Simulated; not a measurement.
# Al2O3: a test of stability by relaxation, part 2 of 3

The task, for Al2O3: break the symmetry and see whether a relaxation comes back.

DFT LDA, scalar-relativistic, plane waves, PAW. Earlier steps stand in the parts before.

## Step 5: Relaxing from there

input.yaml

```yaml
crystal:
  lattice:
    - [2.3856645401, 1.3773640644, 4.4309001691]
    - [-2.3856645401, 1.3773640644, 4.4309001691]
    - [0.0, -2.7547281288, 4.4309001691]
  atoms:
    - { symbol: Al, position: [-0.0089298535, -0.0025044921, 0.0092244128] }
    - { symbol: Al, position: [0.4910701465, 0.4974955079, 0.5092244128] }
    - { symbol: Al, position: [0.684738331, 0.6911636924, 0.7028925973] }
    - { symbol: Al, position: [0.386700497, 0.3288722447, 0.2233121001] }
    - { symbol: O, position: [0.3865889352, 0.1061784119, 0.7300783229] }
    - { symbol: O, position: [0.8823872425, 0.2766415978, 0.6137056241] }
    - { symbol: O, position: [0.2702162364, 0.6019767192, 0.9005415088] }
    - { symbol: O, position: [0.7119240566, 0.3930142966, 0.1179073168] }
    - { symbol: O, position: [0.0997530505, 0.718349418, 0.4047432015] }
    - { symbol: O, position: [0.5955513578, 0.8888126039, 0.2883705027] }
basis:
  ecutwfc: 420
kpoints:
  mp_grid: { grid: [6, 6, 6] }
hamiltonian:
  xc: lda
scf:
  occupations: { method: gaussian, width: 0.05 }
output:
  forces: true
  stress: true
  eigenvalues: true
  write_density: true
  write_potential: true
  elf: true
  volumetric_format: npy
relax:
  adjacent_minimum: "off"
  f_tol: 0.01
  max_steps: 80
```

Command:

```sh
> dft run input.yaml --threads 2 --pin off --max-ram 5120MiB --backend cpu --events-out ev --progress --plain --runs-dir out
```

The log of the run:

```text
Warning: output.stress: scf.convergence.dr2_threshold = 1e-7 eV (the SCF's general default) is looser than the 1e-9 eV advised for a printed stress (1e-10 eV for each atom of the cell: 10). What an SCF threshold leaves in a stress goes as its square root, and in the free energy as the threshold itself, and one threshold admits the most on a small cell: of the crystals measured, under no hybrid functional and no lock of the moments, on runs that ended without the residual-converged pass, on stresses that held no estimate of that error, the worst erred by over 100 MPa in a component at 1e-7 eV an atom and by under 5 at 1e-10. Every solve of this run answers to scf.convergence.dr2_threshold, and the tensor of one is reported: a single SCF on the reported geometry and on this run's grids (its basis.xc_grid and basis.ecutrho_ratio typed), with scf.convergence.dr2_threshold at 1e-9 eV or tighter, prints it and tightens no other solve. Else set scf.convergence.dr2_threshold to 1e-9 eV or tighter. The threshold is an SCF's pass mark: one that does not reach it within its budget of iterations ends unconverged, or closes short of it on a stop that the run arms, and scf.convergence.dr2_threshold's page says what that costs each kind of run
Warning: RAYON_NUM_THREADS=2 ignored (pool sized by the plan → 2); use --threads N
[... 7 set-up lines as earlier in the session ...]
Crystal: 10 atoms, lattice volume = 87.358 Å³
Basis set: ecut = 420 eV, 1689 PW (Γ)
Bands: 34, of which v1, the nominal top of the filled ones, is band 24 counted from 1 (23 counted from 0)
[... 2 set-up lines as earlier in the session ...]
k-points: 112 of 216 (time reversal used)
[... 10 set-up lines as earlier in the session ...]
SCF iter   1: F=—  HF=-5396.946633 eV  |F-HF|=—  |Δ(HF+E_count)|=         —  Δρ=1.69e-2  dr2=2.15e-1  ethr=1.77e-3  ⟨swp⟩=7.3  Hψ=20784  notcnv=0  defer=66
preconditioner: auto → Resta (q_TF=auto, 2.469 Å⁻¹)  ε∞=3.6  [insulator: Δε(μ)=5.453 eV  Ē_g=17.135 eV  σ=0.050 eV  W_gap=1.00  n_scr=20 (ndim 8)  ℏωp=27.5 eV  f_vac=0.005  D(μ)=0.00/eV (n_scr^D=0)  ε∞_Penn≈3.6]
SCF iter   2: F=—  HF=-5396.880791 eV  |F-HF|=—  |Δ(HF+E_count)|=   6.58e-2  Δρ=4.02e-3  dr2=6.35e-3  ethr=4.48e-4  ⟨swp⟩=2.7  Hψ=7727  notcnv=0  defer=331
SCF iter   3: F=—  HF=-5396.878981 eV  |F-HF|=—  |Δ(HF+E_count)|=   1.81e-3  Δρ=1.94e-3  dr2=1.97e-3  ethr=1.32e-5  ⟨swp⟩=2.3  Hψ=5218  notcnv=0  defer=331
SCF iter   4: F=—  HF=-5396.878361 eV  |F-HF|=—  |Δ(HF+E_count)|=   6.19e-4  Δρ=6.15e-4  dr2=2.37e-4  ethr=4.10e-6  ⟨swp⟩=2.9  Hψ=6163  notcnv=0  defer=331
SCF iter   5: F=—  HF=-5396.878302 eV  |F-HF|=—  |Δ(HF+E_count)|=   5.95e-5  Δρ=1.26e-4  dr2=1.02e-5  ethr=4.94e-7  ⟨swp⟩=2.1  Hψ=5446  notcnv=0  defer=331
SCF iter   6: F=-5396.878302 eV  HF=-5396.878303 eV  |F-HF|=1.46e-6  |Δ(HF+E_count)|=   1.46e-6  Δρ=5.51e-5  dr2=1.84e-6  ethr=5.21e-9  ⟨swp⟩=17.6  Hψ=32202  notcnv=0
SCF 1 converged in 6 iterations: F = -5396.878302 eV  dr2 = 1.84e-6
  Residual-converged pass: ⟨swp⟩=1.0  Hψ=4257  notcnv=0  max |occ|·‖R‖ = 7.0e-9 eV (tolerance 1.0e-8 eV)  dr2=1.84e-6  dr2_onsite=1.90e-7  max |Δocc| = 0.0e0
relax step   1: F+E_penalty+E_count = -5396.87830176 eV  Δ(F+E_penalty+E_count) = +0.000e0 eV  max|allowed force component| = 9.553e0 eV/Å  Δτ_max = 0.0000 Å  (6 SCF iters, dr2 threshold 2.50e-6 eV, accepted)
Initial density: handed on by an earlier stage of this run
Initial wavefunctions: those handed on with the density
iter 1 solved again at ethr=6.80e-5 eV; its pass at ethr=3.10e-3 eV (dr2=3.26e-2 eV) is discarded
SCF iter   1: F=—  HF=-5397.862674 eV  |F-HF|=—  |Δ(HF+E_count)|=         —  Δρ=8.04e-3  dr2=3.24e-2  ethr=6.80e-5  ⟨swp⟩=1.3  Hψ=15827  notcnv=0  defer=378
preconditioner: auto → Resta (q_TF=auto, 2.469 Å⁻¹)  ε∞=3.5  [insulator: Δε(μ)=5.861 eV  Ē_g=17.287 eV  σ=0.050 eV  W_gap=1.00  n_scr=20 (ndim 8)  ℏωp=27.5 eV  f_vac=0.002  D(μ)=0.00/eV (n_scr^D=0)  ε∞_Penn≈3.5]
SCF iter   2: F=—  HF=-5397.852352 eV  |F-HF|=—  |Δ(HF+E_count)|=   1.03e-2  Δρ=3.35e-3  dr2=6.08e-3  ethr=6.74e-5  ⟨swp⟩=2.1  Hψ=6067  notcnv=0  defer=378
SCF iter   3: F=—  HF=-5397.850227 eV  |F-HF|=—  |Δ(HF+E_count)|=   2.13e-3  Δρ=1.44e-3  dr2=1.18e-3  ethr=1.27e-5  ⟨swp⟩=2.3  Hψ=5368  notcnv=0  defer=378
SCF iter   4: F=—  HF=-5397.849869 eV  |F-HF|=—  |Δ(HF+E_count)|=   3.58e-4  Δρ=2.70e-4  dr2=7.59e-5  ethr=2.46e-6  ⟨swp⟩=2.1  Hψ=5449  notcnv=0  defer=378
SCF iter   5: F=—  HF=-5397.849850 eV  |F-HF|=—  |Δ(HF+E_count)|=   1.87e-5  Δρ=1.64e-4  dr2=1.75e-5  ethr=1.58e-7  ⟨swp⟩=19.7  Hψ=38989  notcnv=0
SCF iter   6: F=-5397.849845 eV  HF=-5397.849845 eV  |F-HF|=3.93e-7  |Δ(HF+E_count)|=   4.91e-6  Δρ=3.29e-5  dr2=8.69e-7  ethr=3.64e-8  ⟨swp⟩=12.3  Hψ=34111  notcnv=0
SCF 2 converged in 6 iterations: F = -5397.849845 eV  dr2 = 8.69e-7
  Residual-converged pass: ⟨swp⟩=1.1  Hψ=4269  notcnv=0  max |occ|·‖R‖ = 7.1e-9 eV (tolerance 1.0e-8 eV)  dr2=8.69e-7  dr2_onsite=4.27e-8  max |Δocc| = 0.0e0
relax step   2: F+E_penalty+E_count = -5397.84984501 eV  Δ(F+E_penalty+E_count) = -9.715e-1 eV  max|allowed force component| = 6.728e0 eV/Å  Δτ_max = 0.1032 Å  (6 SCF iters, dr2 threshold 1.00e-4 eV, accepted)
SCF iter   1: F=—  HF=-5398.910410 eV  |F-HF|=—  |Δ(HF+E_count)|=         —  Δρ=1.33e-2  dr2=1.17e-1  ethr=1.82e-3  ⟨swp⟩=4.6  Hψ=14928  notcnv=0  defer=271
preconditioner: auto → Resta (q_TF=auto, 2.469 Å⁻¹)  ε∞=3.5  [insulator: Δε(μ)=6.117 eV  Ē_g=17.320 eV  σ=0.050 eV  W_gap=1.00  n_scr=20 (ndim 8)  ℏωp=27.5 eV  f_vac=0.002  D(μ)=0.00/eV (n_scr^D=0)  ε∞_Penn≈3.5]
SCF iter   2: F=—  HF=-5398.873978 eV  |F-HF|=—  |Δ(HF+E_count)|=   3.64e-2  Δρ=5.47e-3  dr2=2.17e-2  ethr=2.43e-4  ⟨swp⟩=3.0  Hψ=7792  notcnv=0  defer=414
SCF iter   3: F=—  HF=-5398.866334 eV  |F-HF|=—  |Δ(HF+E_count)|=   7.64e-3  Δρ=2.50e-3  dr2=3.89e-3  ethr=4.53e-5  ⟨swp⟩=2.0  Hψ=5914  notcnv=0  defer=414
SCF iter   4: F=—  HF=-5398.865196 eV  |F-HF|=—  |Δ(HF+E_count)|=   1.14e-3  Δρ=4.58e-4  dr2=1.83e-4  ethr=8.10e-6  ⟨swp⟩=2.1  Hψ=5322  notcnv=0  defer=414
SCF iter   5: F=—  HF=-5398.865155 eV  |F-HF|=—  |Δ(HF+E_count)|=   4.14e-5  Δρ=2.04e-4  dr2=2.72e-5  ethr=2.08e-7  ⟨swp⟩=16.8  Hψ=36436  notcnv=0
SCF iter   6: F=-5398.865146 eV  HF=-5398.865147 eV  |F-HF|=8.39e-7  |Δ(HF+E_count)|=   7.87e-6  Δρ=4.63e-5  dr2=1.76e-6  ethr=5.68e-8  ⟨swp⟩=12.4  Hψ=34438  notcnv=0
SCF 3 converged in 6 iterations: F = -5398.865146 eV  dr2 = 1.76e-6
relax step   3: F+E_penalty+E_count = -5398.86514591 eV  Δ(F+E_penalty+E_count) = -1.015e0 eV  max|allowed force component| = 2.021e0 eV/Å  Δτ_max = 0.1969 Å  (6 SCF iters, dr2 threshold 1.00e-4 eV, accepted)
SCF iter   1: F=—  HF=-5399.062978 eV  |F-HF|=—  |Δ(HF+E_count)|=         —  Δρ=8.92e-3  dr2=5.93e-2  ethr=1.18e-3  ⟨swp⟩=4.1  Hψ=11712  notcnv=0  defer=406
preconditioner: auto → Resta (q_TF=auto, 2.469 Å⁻¹)  ε∞=3.5  [insulator: Δε(μ)=6.159 eV  Ē_g=17.331 eV  σ=0.050 eV  W_gap=1.00  n_scr=20 (ndim 8)  ℏωp=27.5 eV  f_vac=0.002  D(μ)=0.00/eV (n_scr^D=0)  ε∞_Penn≈3.5]
SCF iter   2: F=—  HF=-5399.041829 eV  |F-HF|=—  |Δ(HF+E_count)|=   2.11e-2  Δρ=4.33e-3  dr2=1.40e-2  ethr=1.24e-4  ⟨swp⟩=3.0  Hψ=7215  notcnv=0  defer=427
SCF iter   3: F=—  HF=-5399.036687 eV  |F-HF|=—  |Δ(HF+E_count)|=   5.14e-3  Δρ=1.90e-3  dr2=2.28e-3  ethr=2.92e-5  ⟨swp⟩=2.0  Hψ=5487  notcnv=0  defer=427
SCF iter   4: F=—  HF=-5399.036068 eV  |F-HF|=—  |Δ(HF+E_count)|=   6.19e-4  Δρ=3.73e-4  dr2=7.18e-5  ethr=4.75e-6  ⟨swp⟩=2.3  Hψ=5304  notcnv=0  defer=427
SCF iter   5: F=-5399.036052 eV  HF=-5399.036054 eV  |F-HF|=1.65e-6  |Δ(HF+E_count)|=   1.39e-5  Δρ=7.22e-5  dr2=3.54e-6  ethr=1.50e-7  ⟨swp⟩=19.4  Hψ=38467  notcnv=0
SCF 4 converged in 5 iterations: F = -5399.036052 eV  dr2 = 3.54e-6
relax step   4: F+E_penalty+E_count = -5399.03605215 eV  Δ(F+E_penalty+E_count) = -1.709e-1 eV  max|allowed force component| = 4.451e-2 eV/Å  Δτ_max = 0.1039 Å  (5 SCF iters, dr2 threshold 1.00e-4 eV, accepted)
iter 1 solved again at ethr=7.38e-9 eV; its pass at ethr=3.10e-3 eV (dr2=3.54e-6 eV) is discarded
SCF iter   1: F=—  HF=-5399.036054 eV  |F-HF|=—  |Δ(HF+E_count)|=         —  Δρ=7.22e-5  dr2=3.54e-6  ethr=7.38e-9  ⟨swp⟩=1.0  Hψ=10304  notcnv=0
preconditioner: auto → Resta (q_TF=auto, 2.469 Å⁻¹)  ε∞=3.5  [insulator: Δε(μ)=6.179 eV  Ē_g=17.334 eV  σ=0.050 eV  W_gap=1.00  n_scr=20 (ndim 8)  ℏωp=27.5 eV  f_vac=0.002  D(μ)=0.00/eV (n_scr^D=0)  ε∞_Penn≈3.5]
SCF iter   2: F=—  HF=-5399.036053 eV  |F-HF|=—  |Δ(HF+E_count)|=   5.62e-7  Δρ=2.99e-5  dr2=9.33e-7  ethr=7.38e-9  ⟨swp⟩=2.6  Hψ=5623  notcnv=0
SCF iter   3: F=—  HF=-5399.036053 eV  |F-HF|=—  |Δ(HF+E_count)|=   7.62e-8  Δρ=1.67e-5  dr2=2.47e-7  ethr=1.94e-9  ⟨swp⟩=2.2  Hψ=5294  notcnv=0
SCF iter   4: F=-5399.036053 eV  HF=-5399.036053 eV  |F-HF|=5.32e-9  |Δ(HF+E_count)|=   3.21e-8  Δρ=3.26e-6  dr2=8.48e-9  ethr=2.08e-10  ⟨swp⟩=9.2  Hψ=23622  notcnv=0
SCF 5 converged in 4 iterations: F = -5399.036053 eV  dr2 = 8.48e-9
relax step   5: F+E_penalty+E_count = -5399.03605313 eV  Δ(F+E_penalty+E_count) = -9.791e-7 eV  max|allowed force component| = 4.440e-2 eV/Å  Δτ_max = 0.0000 Å  (4 SCF iters, accepted)
SCF iter   1: F=—  HF=-5399.036245 eV  |F-HF|=—  |Δ(HF+E_count)|=         —  Δρ=4.40e-4  dr2=2.03e-4  ethr=3.59e-6  ⟨swp⟩=2.0  Hψ=8971  notcnv=0  defer=425
SCF iter   2: F=—  HF=-5399.036178 eV  |F-HF|=—  |Δ(HF+E_count)|=   6.68e-5  Δρ=2.11e-4  dr2=4.84e-5  ethr=4.23e-7  ⟨swp⟩=2.0  Hψ=6454  notcnv=0  defer=425
SCF iter   3: F=—  HF=-5399.036161 eV  |F-HF|=—  |Δ(HF+E_count)|=   1.75e-5  Δρ=6.95e-5  dr2=3.24e-6  ethr=1.01e-7  ⟨swp⟩=2.0  Hψ=5399  notcnv=0  defer=425
SCF iter   4: F=—  HF=-5399.036160 eV  |F-HF|=—  |Δ(HF+E_count)|=   8.76e-7  Δρ=1.95e-5  dr2=3.12e-7  ethr=6.75e-9  ⟨swp⟩=2.0  Hψ=5449  notcnv=0  defer=425
SCF iter   5: F=-5399.036160 eV  HF=-5399.036160 eV  |F-HF|=2.85e-8  |Δ(HF+E_count)|=   7.33e-8  Δρ=7.60e-6  dr2=3.97e-8  ethr=2.57e-10  ⟨swp⟩=15.1  Hψ=27688  notcnv=0
SCF 6 converged in 5 iterations: F = -5399.036160 eV  dr2 = 3.97e-8
relax step   6: F+E_penalty+E_count = -5399.03615968 eV  Δ(F+E_penalty+E_count) = -1.066e-4 eV  max|allowed force component| = 2.436e-2 eV/Å  Δτ_max = 0.0041 Å  (5 SCF iters, dr2 threshold 1.23e-7 eV, accepted)
SCF iter   1: F=—  HF=-5399.036274 eV  |F-HF|=—  |Δ(HF+E_count)|=         —  Δρ=1.99e-4  dr2=4.94e-5  ethr=5.81e-7  ⟨swp⟩=2.0  Hψ=8156  notcnv=0
preconditioner: auto → Resta (q_TF=auto, 2.469 Å⁻¹)  ε∞=3.5  [insulator: Δε(μ)=6.176 eV  Ē_g=17.331 eV  σ=0.050 eV  W_gap=1.00  n_scr=20 (ndim 8)  ℏωp=27.5 eV  f_vac=0.002  D(μ)=0.00/eV (n_scr^D=0)  ε∞_Penn≈3.5]
SCF iter   2: F=—  HF=-5399.036257 eV  |F-HF|=—  |Δ(HF+E_count)|=   1.68e-5  Δρ=9.13e-5  dr2=1.08e-5  ethr=1.03e-7  ⟨swp⟩=2.0  Hψ=6436  notcnv=0
SCF iter   3: F=—  HF=-5399.036253 eV  |F-HF|=—  |Δ(HF+E_count)|=   4.39e-6  Δρ=1.87e-5  dr2=2.30e-7  ethr=2.26e-8  ⟨swp⟩=2.0  Hψ=5393  notcnv=0
SCF iter   4: F=-5399.036253 eV  HF=-5399.036253 eV  |F-HF|=1.83e-8  |Δ(HF+E_count)|=   7.00e-8  Δρ=6.54e-6  dr2=2.96e-8  ethr=3.72e-10  ⟨swp⟩=13.9  Hψ=27593  notcnv=0
SCF 7 converged in 4 iterations: F = -5399.036253 eV  dr2 = 2.96e-8
relax step   7: F+E_penalty+E_count = -5399.03625276 eV  Δ(F+E_penalty+E_count) = -9.308e-5 eV  max|allowed force component| = 6.534e-4 eV/Å  Δτ_max = 0.0016 Å  (4 SCF iters, dr2 threshold 1.79e-7 eV, accepted)
iter 1 solved again at ethr=6.17e-11 eV; its pass at ethr=3.10e-3 eV (dr2=2.96e-8 eV) is discarded
SCF iter   1: F=—  HF=-5399.036253 eV  |F-HF|=—  |Δ(HF+E_count)|=         —  Δρ=6.54e-6  dr2=2.96e-8  ethr=6.17e-11  ⟨swp⟩=1.0  Hψ=10304  notcnv=0
preconditioner: auto → Resta (q_TF=auto, 2.469 Å⁻¹)  ε∞=3.5  [insulator: Δε(μ)=6.177 eV  Ē_g=17.332 eV  σ=0.050 eV  W_gap=1.00  n_scr=20 (ndim 8)  ℏωp=27.5 eV  f_vac=0.002  D(μ)=0.00/eV (n_scr^D=0)  ε∞_Penn≈3.5]
SCF iter   2: F=-5399.036253 eV  HF=-5399.036253 eV  |F-HF|=3.78e-9  |Δ(HF+E_count)|=   7.41e-9  Δρ=2.84e-6  dr2=7.73e-9  ethr=6.17e-11  ⟨swp⟩=7.5  Hψ=19782  notcnv=0
SCF 8 converged in 2 iterations: F = -5399.036253 eV  dr2 = 7.73e-9
relax step   8: F+E_penalty+E_count = -5399.03625277 eV  Δ(F+E_penalty+E_count) = -7.127e-9 eV  max|allowed force component| = 6.445e-4 eV/Å  Δτ_max = 0.0000 Å  (2 SCF iters, accepted)
SCF converged after 2 iterations
Free energy (F): -5399.036253 eV
Harris-Foulkes:  -5399.036253 eV  (|F-HF|=3.78e-9)
Internal energy: -5399.036253 eV  (E = F + TS)
E sigma→0 (E₀):  -5399.036253 eV
Fermi energy:    9.941270 eV
--- Per-component energies (eV) ---
  E_band       = 27.567334
  E_kinetic    = 1179.540147
  E_local      = -2122.487807  (includes V_loc(G=0)·N_el)
  E_nonlocal   = 339.326787
  E_hartree    = 783.121378
  E_xc         = -604.825354
  E_vxc        = -692.894483  (∫ρ·V_xc dr)
  E_paw        = -2660.790370  (= ΣΔE_a)
  E_vpaw       = -242.176003  (= ΣTr[D̂ρ^β])
  E_aug_tail   = 0.015416  (compensation charges beyond the density's cutoff)
  E_ewald      = -2313.740845
  E_core_change = 0.804395  (= ΣΔE_core)
  E_smearing   = -0.000000  (= −TS)
  E_closure    = -0.000000  (closes the sum)
  Σ components = -5399.036253   (vs F -5399.036253, Δ=0.00e0)
--- Forces (eV/Å), atoms counted from 1 ---
  atom   1  Al     0.00014517    -0.00001908     0.00043168
  atom   2  Al    -0.00004455     0.00009671    -0.00026778
  atom   3  Al     0.00002687     0.00021586     0.00027394
  atom   4  Al     0.00008622    -0.00006964     0.00020016
  atom   5  O      0.00038497    -0.00059270    -0.00002767
  atom   6  O      0.00052602     0.00018465    -0.00023516
  atom   7  O     -0.00025088    -0.00053336    -0.00034999
  atom   8  O      0.00029987     0.00051655    -0.00007205
  atom   9  O     -0.00064429    -0.00002527    -0.00004682
  atom  10  O     -0.00052683     0.00022251     0.00005398
  max |Σ_I F_I| component: 3.97e-5 eV/Å
--- Stress (GPa, compression-positive) ---
       -0.009310      -0.000208       0.000258
       -0.000207      -0.009060       0.000100
        0.000256       0.000101      -0.009361
  P = ⅓ Tr σ = -0.0092 GPa (-0.092 kbar)
--- Band table (eV; the first three rows and the last of 112) ---
  k-point 0: bands = ["-12.2629", "-9.7230", "-9.3585", "-9.3585", "-9.3370", "-9.3369", "0.0820", "1.2495", "1.6269", "1.6269", "1.9096", "2.2433", "2.2434", "3.7220", "3.9587", "5.4218", "5.4219", "5.8399", "5.8399", "6.0620", "6.0620", "6.8148", "6.8363", "6.8364", "13.0295", "15.8059", "17.6984", "18.4431", "18.5555", "18.5555", "19.1989", "19.4920", "19.4921", "20.1002"]
  k-point 1: bands = ["-12.1191", "-9.8022", "-9.5847", "-9.5325", "-9.2517", "-9.2026", "0.1692", "1.0450", "1.4315", "1.5752", "2.0797", "2.5892", "2.7138", "4.0692", "4.4043", "5.0146", "5.2064", "5.6647", "5.7796", "5.8743", "5.9321", "6.5119", "6.7881", "6.8400", "13.6232", "16.2052", "17.1946", "17.9421", "18.2937", "18.5777", "19.0702", "19.4153", "19.8108", "20.1715"]
  k-point 2: bands = ["-11.7136", "-10.3413", "-9.6843", "-9.5626", "-9.2536", "-9.1673", "0.3503", "0.6943", "1.6530", "1.8017", "2.1480", "3.1738", "3.6232", "4.2711", "4.4223", "4.5362", "5.0930", "5.1484", "5.4990", "5.7648", "5.9619", "6.2069", "6.6692", "6.7277", "14.8566", "16.4990", "16.6974", "17.2043", "17.9376", "18.4491", "18.7366", "19.0805", "19.4911", "19.9187"]
  k-point 111: bands = ["-11.8302", "-10.4387", "-9.4408", "-9.4408", "-9.2756", "-9.2756", "0.7105", "1.4269", "2.2116", "2.2117", "2.3694", "2.3694", "2.9483", "3.6826", "3.8626", "4.7734", "4.8542", "4.8542", "5.4016", "5.4016", "6.0273", "6.0274", "6.7816", "6.7816", "15.1745", "15.2296", "17.4190", "18.2117", "19.2393", "19.2680", "19.2680", "19.5075", "19.6128", "19.6128"]
--- Relaxed structure (8 steps of the walk, 8 accepted, 0 SCFs on fresh bases) ---
  F+E_penalty+E_count = -5399.03625277 eV   max|allowed force component| = 6.445e-4 eV/Å
  atoms:
    - { symbol: Al, position: [-3.7554174182666806e-6, 6.980879016236485e-8, -6.956116458854169e-7] }
    - { symbol: Al, position: [0.5000003388721664, 0.49999921956549487, 0.5000014982457771] }
    - { symbol: Al, position: [0.6936682359801609, 0.6936691832710368, 0.6936731583279065] }
    - { symbol: Al, position: [0.30632923351271774, 0.3063294175885143, 0.30632973668447633] }
    - { symbol: O, position: [0.39550940782277544, 0.1086961378821587, 0.7208458668461091] }
    - { symbol: O, position: [0.8913051837443927, 0.27915160667881, 0.6044924606527549] }
    - { symbol: O, position: [0.2791559875427708, 0.6044919492477555, 0.8913048417011147] }
    - { symbol: O, position: [0.7208490799100071, 0.39550962153782643, 0.10869571278892592] }
    - { symbol: O, position: [0.1086936807510398, 0.7208478376230045, 0.39551097751779957] }
    - { symbol: O, position: [0.6044926072813863, 0.8913049570966078, 0.27914644264678046] }
```

It took 87 s on 2 threads of Intel Xeon Platinum 8488C (Sapphire Rapids), shared host; peak memory 0.59 GiB.

The steps of the relaxation:

```
step  E - E(step 1) (eV/cell)  largest force component (eV/Å)
   1                   0.0000                          9.5535
   2                  -0.9715                          6.7278
   3                  -1.9868                          2.0214
   4                  -2.1578                          0.0445
   5                  -2.1578                          0.0444
   6                  -2.1579                          0.0244
   7                  -2.1580                          0.0007
   8                  -2.1580                          0.0006
```

Step 1 is the start.

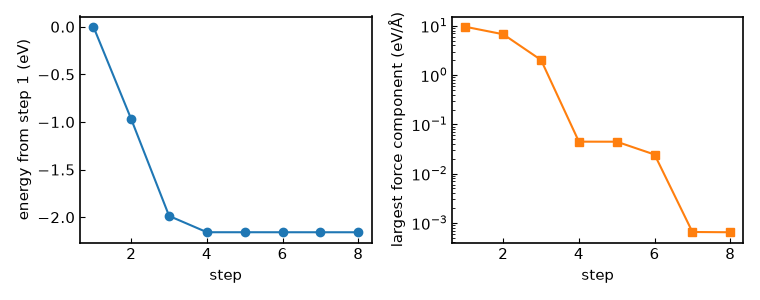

Energy and largest force along the relaxation.

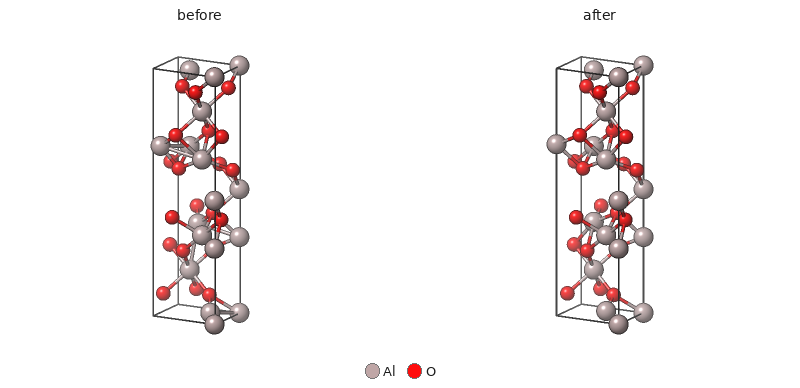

Before and after, at one scale.

Axes a, b and c in the maps are those of this run's conventional cell (a, b, c = 4.771, 4.771, 13.293 Å).

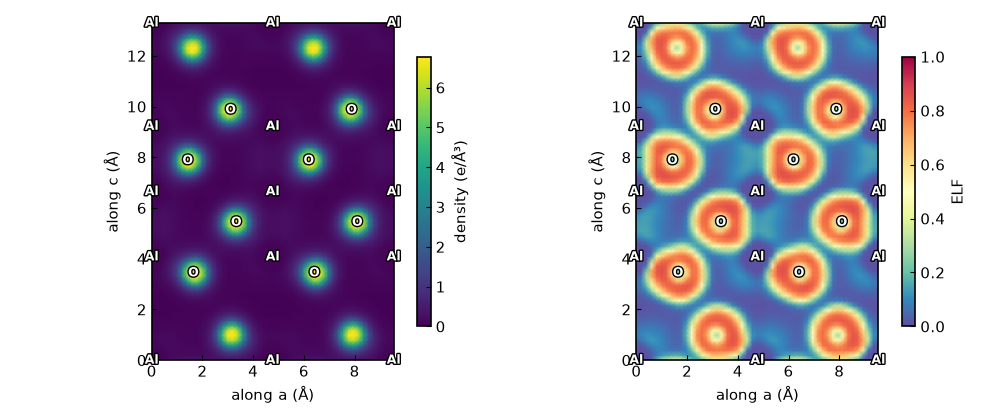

Density (left) and ELF (right) in a lattice plane of the grid's cell (edges 4.77 and 13.29 Å, at 0.000 of the third edge), which holds Al and O. Only atoms in the plane are labelled; the density scale stops at 6.77 e/Å³. Both are smooth fields of the valence electrons: close to the nuclei they are not physical.

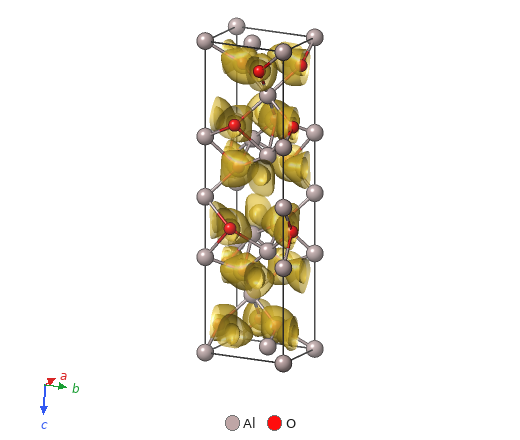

Surface of ELF = 0.78, drawn in one cell.

The highest ELF values outside the cores: 0.86 on the O–Al line, 0.7 Å from O; 0.84 in the shell around O, 0.7 Å from O.

[end of part 2 of 3]
